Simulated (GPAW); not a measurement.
# Monolayer T-MgBr2: surface electronic structure

Aim: the bands that angle-resolved photoemission would see on monolayer T-MgBr2, and the vacuum level.

Program: GPAW 26.7.0. Level of theory: DFT, PBEsol, PAW datasets of GPAW, plane waves, scalar-relativistic. Results are calculated unless marked as measured.

## Step 1: Set-up

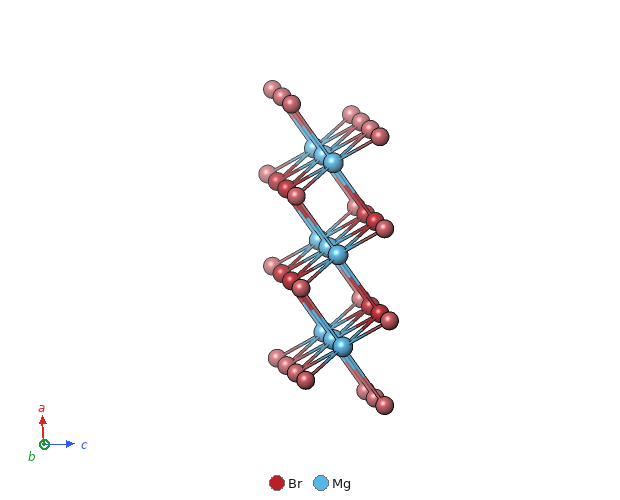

The cell as given, from the side, with the c axis across the page (bromine red, magnesium blue). 2×2×1 cells are drawn. Some periodic images of atoms are drawn too.

The cell holds 3 atoms: 2 Br and 1 Mg. Cell: a = 3.810 Å, b = 3.810 Å, c = 18.130 Å, α = 90.0°, β = 90.0°, γ = 120.0°. It derives from MgBr2. How the cell was made: sheets cut from a layered crystal; 1 sheet. Regions: L1, 1 atom (1 Br); L2, 1 atom (1 Mg); L3, 1 atom (1 Br). Vacuum lies along c.

Coordinates:

```cif
data_structure
_symmetry_space_group_name_H-M 'P 1'
_symmetry_Int_Tables_number 1
_cell_length_a 3.8100
_cell_length_b 3.8100
_cell_length_c 18.1300
_cell_angle_alpha 90.000
_cell_angle_beta 90.000
_cell_angle_gamma 120.000
_cell_volume 227.92
loop_
_atom_site_label
_atom_site_type_symbol
_atom_site_fract_x
_atom_site_fract_y
_atom_site_fract_z
_atom_site_occupancy
Br1 Br 0.33333 0.66667 0.58632 1
Mg2 Mg 0.00000 0.00000 0.50000 1
Br3 Br 0.66667 0.33333 0.41368 1
```

## Step 2: Relaxing the atoms

Levels and vacuum steps follow bond lengths, so the atoms are relaxed first.

File run.py:

```python
import json
import numpy as np
from ase import Atoms
from ase.parallel import paropen
from gpaw import GPAW, PW, FermiDirac, Mixer, MixerDif, setup_paths
from ase.constraints import FixAtoms
from ase.optimize import BFGS
from ase.filters import FrechetCellFilter

setup_paths.insert(0, '.')
atoms = Atoms(['Br', 'Mg', 'Br'],
              cell=[[3.81, 0.0, 0.0], [-1.905, 3.299557, 0.0], [0.0, 0.0, 18.13]],
              scaled_positions=[[0.333333, 0.666667, 0.586321], [0.0, 0.0, 0.5], [0.666667, 0.333333, 0.413679]],
              pbc=(True, True, True))
params = dict(mode=PW(420),
              xc='PBEsol',
              kpts={'size': (6, 6, 1), 'gamma': True},
              occupations=FermiDirac(0.02),
              nbands=-8,
              maxiter=200,
              txt='gs.txt',
              mixer=Mixer(0.05, 8, 80))
atoms.calc = calc = GPAW(**params)
opt = BFGS(FrechetCellFilter(atoms, mask=[1, 1, 0, 0, 0, 1]), trajectory='relax.traj', logfile='relax.log')
done = opt.run(fmax=0.03, steps=45)
atoms.get_potential_energy()
ef = calc.get_fermi_level()
nk, ns = len(calc.get_ibz_k_points()), calc.get_number_of_spins()
out = dict(free=atoms.get_potential_energy(force_consistent=True), ef=ef, nel=calc.get_number_of_electrons(), cell=atoms.cell[:], frac=atoms.get_scaled_positions(wrap=False),
           eig=[[calc.get_eigenvalues(k, s) for k in range(nk)] for s in range(ns)], forces=atoms.get_forces(apply_constraint=False), done=bool(done))
out['v'] = calc.get_electrostatic_potential().mean(axis=(0, 1))
with paropen('out.json', 'w') as f:
    json.dump(out, f, default=lambda a: a.tolist())
```

Run with:

```sh
$ gpaw-setup -f PBEsol Br > setup.log
$ gpaw-setup -f PBEsol Mg > setup.log
$ OMP_NUM_THREADS=1 mpirun -n 4 gpaw python run.py > run.log
```

Numbers of over 12 decimals in the logs are rounded to 6 here.

Log:

```text
__  _  _
 | _ |_)|_||  |
 |__||  | ||/\| - 26.7.0

units:  Angstrom and eV
cores:  4
OpenMP: True

Versions:

Paths:

Git-hashes:

OMP_NUM_THREADS: 1

Environment variables:
  GPAW_CPUPY:          False
  GPAW_DEBUG:          False
  GPAW_MPI_BACKEND:    cgpaw
  GPAW_MPI_OPTIONS:    None
  GPAW_NO_C_EXTENSION: False
  GPAW_NO_GPU_MPI:     False
  GPAW_TRACE:          False
  GPAW_USE_GPUS:       False

Input parameters:
  mode=PW(ecut=420.0),
  kpts=MonkhorstPack(size=(6, 6, 1), gamma=True),
  maxiter=200,
  mixer=Pulay(name='pulay', nmaxold=8, beta=0.05, weight=80, sigma=0.015, g_ss=None),
  nbands=-8,
  occupations=Occupations(name='fermi-dirac', width=0.02, fixmagmom=False),
  xc=XC(name='PBEsol')

Diagonalizing LCAO Hamiltonian
Converting LCAO to pw mode

         Br

       Mg
             Br

Atoms  # Å, Bohr magnetons
|   | symbol |         x |        y |         z |    initial magnetic moments |
|---|--------|-----------|----------|-----------|-----------------------------|
| 0 |     Br | -0.000002 | 2.199706 | 10.630000 | ( 0.0000,  0.0000,  0.0000) |
| 1 |     Mg |  0.000000 | 0.000000 |  9.065000 | ( 0.0000,  0.0000,  0.0000) |
| 2 |     Br |  1.905002 | 1.099851 |  7.500000 | ( 0.0000,  0.0000,  0.0000) |

Unit cell  # Å
| periodic |         x |        y |         z |   lengths |     angles |
|----------|-----------|----------|-----------|-----------|------------|
|      yes |  3.810000 | 0.000000 |  0.000000 |  3.810000 |  90.000000 |
|      yes | -1.905000 | 3.299557 |  0.000000 |  3.810000 |  90.000000 |
|      yes |  0.000000 | 0.000000 | 18.130000 | 18.130000 | 119.999998 |

Number of symmetries: 2
Symmetry operations  # r_c * U_cc + t_c -> r_c
|   | kind |            matrix            |
|---|------|------------------------------|
| 0 |  E   |  1, 0, 0,  0, 1, 0,  0, 0, 1 |
| 1 |  i   | -1, 0, 0,  0,-1, 0,  0, 0,-1 |

BZ-sampling:
  Number of BZ points: 36
  Number of IBZ points: 20

  Monkhorst-Pack size: [6, 6, 1]
  Monkhorst-Pack shift: [0.083333, 0.083333, 0.0]

K-points  # in reciprocal-cell coordinates
|     |                                coordinates |     weight |
|-----|--------------------------------------------|------------|
|   0 | (  0.00000000,   0.00000000,   0.00000000) | 0.02777778 |
|   1 | (  0.00000000,   0.16666667,   0.00000000) | 0.05555556 |
|   2 | (  0.00000000,   0.33333333,   0.00000000) | 0.05555556 |
|   3 | (  0.00000000,   0.50000000,   0.00000000) | 0.02777778 |
|   4 | (  0.16666667,  -0.33333333,   0.00000000) | 0.05555556 |
|   5 | (  0.16666667,  -0.16666667,   0.00000000) | 0.05555556 |
|   6 | (  0.16666667,   0.00000000,   0.00000000) | 0.05555556 |
|   7 | (  0.16666667,   0.16666667,   0.00000000) | 0.05555556 |
|   8 | (  0.16666667,   0.33333333,   0.00000000) | 0.05555556 |
|   9 | (  0.16666667,   0.50000000,   0.00000000) | 0.05555556 |
| ... |                                            |            |
|  19 | (  0.50000000,   0.50000000,   0.00000000) | 0.02777778 |

Plane wave coefficients: 4495
Cutoff: 420.0 eV

Spin-components: 1 (collinear spins)
Bands:           20
Projectors:      15
Spin-degeneracy: 2
Datatype:        complex128

  Storage: CPU
  Wave functions: 28_345_600 bytes (7_086_400 per core)
  Projectors: 31_180_160 bytes (7_795_040 per core)

Parallelization:
  kpt:    4
  domain: 1
  band:   1

Density:
  Valence electrons: 24.0
  Components: 1
  Grid points: [20 20 90]
  Charge: 0.0  # |e|

Potential:
  Grid points: [20 20 90]

species:
  Br:
    name:    Bromine
    Z:       35.0
    valence: 7
    core:    28
    charge:  0.0  # [|e|]
    compensation charges:
      type: gauss
      rc: 0.35  # [Å]
      lmax: 2
    cutoffs:
      filter: 1.98  # [Å]
      core: 2.38  # [Å]
    projectors
    | kind |    occ | energy [eV] | rcut [Å] |
    |------|--------|-------------|----------|
    |   4s |  2.000 |     -20.120 |    1.111 |
    |   4p |  5.000 |      -7.856 |    1.111 |
    |    s |        |       7.091 |    1.111 |
    |    p |        |      19.355 |    1.111 |
    |    d |        |       0.000 |    1.111 |

    Using partial waves for Br as LCAO basis

  Mg:
    name:    Magnesium
    Z:       12.0
    valence: 10
    core:    2
    charge:  0.0  # [|e|]
    compensation charges:
      type: gauss
      rc: 0.33  # [Å]
      lmax: 2
    cutoffs:
      filter: 1.86  # [Å]
      core: 0.54  # [Å]
    projectors
    | kind |    occ | energy [eV] | rcut [Å] |
    |------|--------|-------------|----------|
    |   2s |  2.000 |     -79.588 |    1.090 |
    |   3s |  2.000 |      -4.679 |    1.090 |
    |   2p |  6.000 |     -46.550 |    1.085 |
    |   3p |  0.000 |      -1.306 |    1.085 |
    |    d |        |       0.000 |    1.037 |

    Using partial waves for Mg as LCAO basis

Reference energy: -147148.398459  # eV

eigensolver:
  PPCG
  Converge bands: occupied
  niter=2

density mixing:
  Pulay-Mixer
  Linear mixing parameters: 0.05
  Old densities: 8
  Fourier metric: weight=80, sigma=0.015

occupation numbers:
  Fermi-Dirac:
    width: 0.0200  # eV

poisson solver:
  ecut: 3360.0  # eV

xc functional:
  name: PBEsol with 2 nearest neighbor stencil

Initialization done in: 0.934 s

convergence criteria:
- Maximum [total energy] change in last 3 cyles: 0.0005 eV / valence electron
- Maximum integral of absolute [dens]ity change: 0.0001 electrons / valence electron
- Maximum integral of absolute [eigenst]ate change: 4e-08 eV^2 / valence electron
maximum number of iterations: 200

SCF iterations
|iter     |     time |      energy | eigst |  dens |
|---------|----------|-------------|-------|-------|
|iter:   1|       0s |  -10.105995 | -0.40 |       |
|iter:   2|       1s |  -10.077568 | -1.89 | -1.34 |
|iter:   3|       1s |   -9.947417 | -1.90 | -1.37 |
|iter:   4|       2s |   -9.945547 | -2.66 | -1.68 |
|iter:   5|       3s |   -9.945403c| -2.56 | -1.77 |
|iter:   6|       3s |   -9.946239c| -3.03 | -2.19 |
|iter:   7|       4s |   -9.944016c| -3.71 | -2.43 |
|iter:   8|       5s |   -9.944007c| -4.57 | -3.15 |
|iter:   9|       5s |   -9.944007c| -5.02 | -3.44 |
|iter:  10|       6s |   -9.944009c| -5.45 | -3.86 |
|iter:  11|       7s |   -9.944009c| -5.87 | -4.10c|
|iter:  12|       8s |   -9.944009c| -6.22 | -4.82c|
|iter:  13|       8s |   -9.944009c| -6.62 | -5.37c|
|iter:  14|       9s |   -9.944009c| -6.96 | -5.74c|
|iter:  15|      10s |   -9.944009c| -7.36 | -5.85c|
|iter:  16|      10s |   -9.944009c| -7.69c| -6.68c|

Converged in 16 steps
SCF loop duration: 10.716 s (0.670 s/step)
[...]
Coulomb:         -11.800530
  Zero:             -0.114953
  External:          0.000000
  Xc:              -10.889736
  Entropy:          -0.000000
  Spinorbit:         0.000000
  ----------------------------
  Free energy:      -9.961910
  Extrapolated:     -9.961910

dipole moment: (-2.722693, -4.715842, -0.000027)  # |e|*Ang

Fermi level: -2.153
Eigenvalues  # (at kpt = [0.000, 0.000, 0.000])
| band index |      eig [eV] | occ [0-2] |
|------------|---------------|-----------|
[...]
|        ... |               |           |
[...]
Gap: 4.829 eV
Transition (v -> c):
  (s=0, k=0, n=11, [0.00, 0.00, 0.00]) -> (s=0, k=0, n=12, [0.00, 0.00, 0.00])
No difference between direct/indirect transitions

Stress tensor  # eV/Ang^3
|         x |         y |         z |
|-----------|-----------|-----------|
[...]
Stress computation time: 0.789  # s

Forces  # eV/Ang
|        x |        y |        z |
|----------|----------|----------|
|  0.00000 | -0.00000 | -0.03031 |  # Br   0
|  0.00000 |  0.00000 |  0.00000 |  # Mg   1
| -0.00000 |  0.00000 |  0.03031 |  # Br   2

Force computation time: 0.078  # s
Interpolating wave functions to new cell

        Br

       Mg
            Br

Atoms  # Å, Bohr magnetons
|   | symbol |         x |         y |         z |    initial magnetic moments |
|---|--------|-----------|-----------|-----------|-----------------------------|
| 0 |     Br | -0.000006 |  2.192395 | 10.579981 | ( 0.0000,  0.0000,  0.0000) |
| 1 |     Mg | -0.000000 | -0.000000 |  9.065000 | ( 0.0000,  0.0000,  0.0000) |
| 2 |     Br |  1.898674 |  1.096194 |  7.550019 | ( 0.0000,  0.0000,  0.0000) |

Unit cell  # Å
| periodic |         x |         y |         z |   lengths |     angles |
|----------|-----------|-----------|-----------|-----------|------------|
|      yes |  3.797357 | -0.000012 |  0.000000 |  3.797357 |  90.000000 |
|      yes | -1.898689 |  3.288601 |  0.000000 |  3.797357 |  90.000000 |
|      yes |  0.000000 |  0.000000 | 18.130000 | 18.130000 | 120.000379 |

Number of symmetries: 2
Symmetry operations  # r_c * U_cc + t_c -> r_c
|   | kind |            matrix            |
|---|------|------------------------------|
| 0 |  E   |  1, 0, 0,  0, 1, 0,  0, 0, 1 |
| 1 |  i   | -1, 0, 0,  0,-1, 0,  0, 0,-1 |

BZ-sampling:
  Number of BZ points: 36
  Number of IBZ points: 20

  Monkhorst-Pack size: [6, 6, 1]
  Monkhorst-Pack shift: [0.083333, 0.083333, 0.0]

K-points  # in reciprocal-cell coordinates
|     |                                coordinates |     weight |
|-----|--------------------------------------------|------------|
[...]
|   3 | (  0.00000000,   0.50000000,   0.00000000) | 0.02777778 |
|   4 | (  0.16666667,  -0.33333333,   0.00000000) | 0.05555556 |
|   5 | (  0.16666667,  -0.16666667,   0.00000000) | 0.05555556 |
|   6 | (  0.16666667,   0.00000000,   0.00000000) | 0.05555556 |
|   7 | (  0.16666667,   0.16666667,   0.00000000) | 0.05555556 |
|   8 | (  0.16666667,   0.33333333,   0.00000000) | 0.05555556 |
|   9 | (  0.16666667,   0.50000000,   0.00000000) | 0.05555556 |
| ... |                                            |            |
|  19 | (  0.50000000,   0.50000000,   0.00000000) | 0.02777778 |

Plane wave coefficients: 4461
Cutoff: 420.0 eV

Spin-components: 1 (collinear spins)
Bands:           20
Projectors:      15
Spin-degeneracy: 2
Datatype:        complex128

  Storage: CPU
  Wave functions: 28_268_800 bytes (7_067_200 per core)
  Projectors: 31_095_680 bytes (7_773_920 per core)

Parallelization:
  kpt:    4
  domain: 1
  band:   1

Density:
  Valence electrons: 24.0
  Components: 1
  Grid points: [18 18 90]
  Charge: 0.0  # |e|

Potential:
  Grid points: [18 18 90]

species:
  Br:
    name:    Bromine
    Z:       35.0
    valence: 7
    core:    28
    charge:  0.0  # [|e|]
    compensation charges:
      type: gauss
      rc: 0.35  # [Å]
      lmax: 2
    cutoffs:
      filter: 1.98  # [Å]
      core: 2.38  # [Å]
    projectors
    | kind |    occ | energy [eV] | rcut [Å] |
    |------|--------|-------------|----------|
    |   4s |  2.000 |     -20.120 |    1.111 |
    |   4p |  5.000 |      -7.856 |    1.111 |
    |    s |        |       7.091 |    1.111 |
    |    p |        |      19.355 |    1.111 |
    |    d |        |       0.000 |    1.111 |

    Using partial waves for Br as LCAO basis

  Mg:
    name:    Magnesium
    Z:       12.0
    valence: 10
    core:    2
    charge:  0.0  # [|e|]
    compensation charges:
      type: gauss
      rc: 0.33  # [Å]
      lmax: 2
    cutoffs:
      filter: 1.86  # [Å]
      core: 0.54  # [Å]
    projectors
    | kind |    occ | energy [eV] | rcut [Å] |
    |------|--------|-------------|----------|
    |   2s |  2.000 |     -79.588 |    1.090 |
    |   3s |  2.000 |      -4.679 |    1.090 |
    |   2p |  6.000 |     -46.550 |    1.085 |
    |   3p |  0.000 |      -1.306 |    1.085 |
    |    d |        |       0.000 |    1.037 |

    Using partial waves for Mg as LCAO basis

Reference energy: -147148.398459  # eV

eigensolver:
  PPCG
  Converge bands: occupied
  niter=2

density mixing:
  Pulay-Mixer
  Linear mixing parameters: 0.05
  Old densities: 8
  Fourier metric: weight=80, sigma=0.015

occupation numbers:
  Fermi-Dirac:
    width: 0.0200  # eV

poisson solver:
  ecut: 3360.0  # eV

xc functional:
  name: PBEsol with 2 nearest neighbor stencil

Initialization done in: 0.362 s

convergence criteria:
- Maximum [total energy] change in last 3 cyles: 0.0005 eV / valence electron
- Maximum integral of absolute [dens]ity change: 0.0001 electrons / valence electron
- Maximum integral of absolute [eigenst]ate change: 4e-08 eV^2 / valence electron
maximum number of iterations: 200

SCF iterations
|iter     |     time |      energy | eigst |  dens |
|---------|----------|-------------|-------|-------|
|iter:   1|      57s |   -9.974788 | -1.99 |       |
|iter:   2|      58s |   -9.971406 | -4.08 | -2.11 |
|iter:   3|      59s |   -9.962505 | -3.05 | -2.18 |
|iter:   4|      60s |   -9.962465c| -5.02 | -2.93 |
|iter:   5|      60s |   -9.962419c| -5.07 | -3.03 |
|iter:   6|      61s |   -9.962423c| -6.35 | -3.54 |
|iter:   7|      62s |   -9.962442c| -6.66 | -3.58 |
|iter:   8|      63s |   -9.962442c| -7.15 | -4.36c|
|iter:   9|      64s |   -9.962442c| -7.49c| -4.60c|

Converged in 9 steps
SCF loop duration: 7.205 s (0.801 s/step)
Energy contributions relative to reference atoms: (reference = -147148.398459)

Energy contributions:
  Kinetic:          12.867289
  Coulomb:         -11.820699
  Zero:             -0.115777
  External:          0.000000
  Xc:              -10.893255
  Entropy:          -0.000000
  Spinorbit:         0.000000
  ----------------------------
  Free energy:      -9.962442
  Extrapolated:     -9.962442

dipole moment: (-2.724800, -4.719492, -0.000027)  # |e|*Ang

Fermi level: -2.104
Eigenvalues  # (at kpt = [0.000, 0.000, 0.000])
| band index |      eig [eV] | occ [0-2] |
|------------|---------------|-----------|
[...]
|        ... |               |           |
[...]
|         15 |         2.759 |     0.000 |
|         16 |         3.743 |     0.000 |
|         17 |         4.602 |     0.000 |
|         18 |         4.602 |     0.000 |
|         19 |         4.840 |     0.000 |

Gap: 4.834 eV
Transition (v -> c):
  (s=0, k=0, n=11, [0.00, 0.00, 0.00]) -> (s=0, k=0, n=12, [0.00, 0.00, 0.00])
No difference between direct/indirect transitions

Stress tensor  # eV/Ang^3
|        x |         y |         z |
|----------|-----------|-----------|
| 0.000107 |  0.000000 |  0.000000 |
| 0.000000 |  0.000107 | -0.000000 |
| 0.000000 | -0.000000 |  0.001129 |

Stress computation time: 0.758  # s

Forces  # eV/Ang
|        x |        y |        z |
|----------|----------|----------|
| -0.00000 |  0.00000 | -0.01909 |  # Br   0
|  0.00000 |  0.00000 |  0.00000 |  # Mg   1
|  0.00000 | -0.00000 |  0.01909 |  # Br   2

Force computation time: 0.067  # s
```

Run time: 68 s. Hardware: 4 MPI ranks of Arm Neoverse V1, shared host.

Step by step:

```tsv
step	energy less that of the first step (eV)	largest force (eV/Å)	volume (Å³)
1	0.0000	0.3289	227.92
2	-0.0035	0.2994	227.51
3	-0.0151	0.0161	223.97
4	-0.0159	0.0218	224.50
5	-0.0161	0.0265	224.64
6	-0.0179	0.0303	226.06
7	-0.0184	0.0191	226.41
```

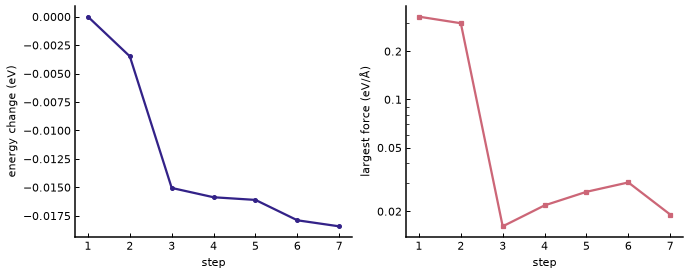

Energy and largest force along the relaxation.

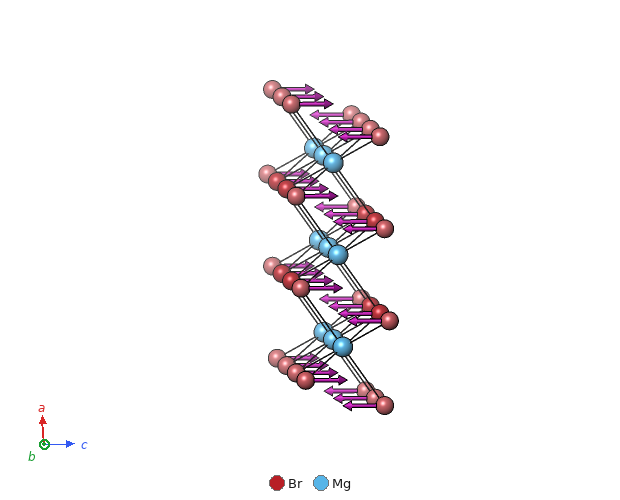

Displacements in the relaxation, exaggerated, measured against the changing cell; the longest in the cell stands for 0.05 Å. 2×2×1 cells are drawn. Some periodic images of atoms are drawn too.

```tsv
cell as run	before	after	change
a (Å)	3.810	3.797	-0.3 %
b (Å)	3.810	3.797	-0.3 %
```

The atoms that moved most (Å, along periodic axes as changes of fractional coordinates times the final cell, across vacuum about the mean position):

```tsv
atom	dx	dy	dz	length
Br3	0.000	0.000	0.050	0.050
Br1	0.000	0.000	-0.050	0.050
```

Final coordinates:

```cif
data_structure
_symmetry_space_group_name_H-M 'P 1'
_symmetry_Int_Tables_number 1
_cell_length_a 3.7974
_cell_length_b 3.7974
_cell_length_c 18.1300
_cell_angle_alpha 90.000
_cell_angle_beta 90.000
_cell_angle_gamma 120.000
_cell_volume 226.41
loop_
_atom_site_label
_atom_site_type_symbol
_atom_site_fract_x
_atom_site_fract_y
_atom_site_fract_z
_atom_site_occupancy
Br1 Br 0.33333 0.66667 0.58356 1
Mg2 Mg 0.00000 0.00000 0.50000 1
Br3 Br 0.66667 0.33333 0.41644 1
```

Numbers from this step:

| Quantity | Value |
| --- | --- |
| free energy | -9.962 eV |
| Fermi energy | -2.104 eV |
| gap on the k-mesh | 4.834 eV |
| ionisation potential, upper face | 7.316 eV |
| upper vacuum level less the lowest empty level (Kohn–Sham affinity) | 2.482 eV |
| ionisation potential, lower face | 7.316 eV |

The relaxation ends with a reported largest force of 0.019 eV/Å.

(Part 1 of 3 ends here.)

[Logs are printed without paths, hosts, clocks, repeated set-up lines and the standing remarks that a program may print on its own settings, such as how far it seeks lower states.]

[Hosts, paths, dates, database ids (printed as entryN), source tags and the programs' standing remarks are cut or masked in the printed files.]

[Maps of the electrostatic potential energy from the unnamed code leave out the sawtooth potential of an applied field or a dipole correction, so their vacuum need not be flat; work functions include it.]
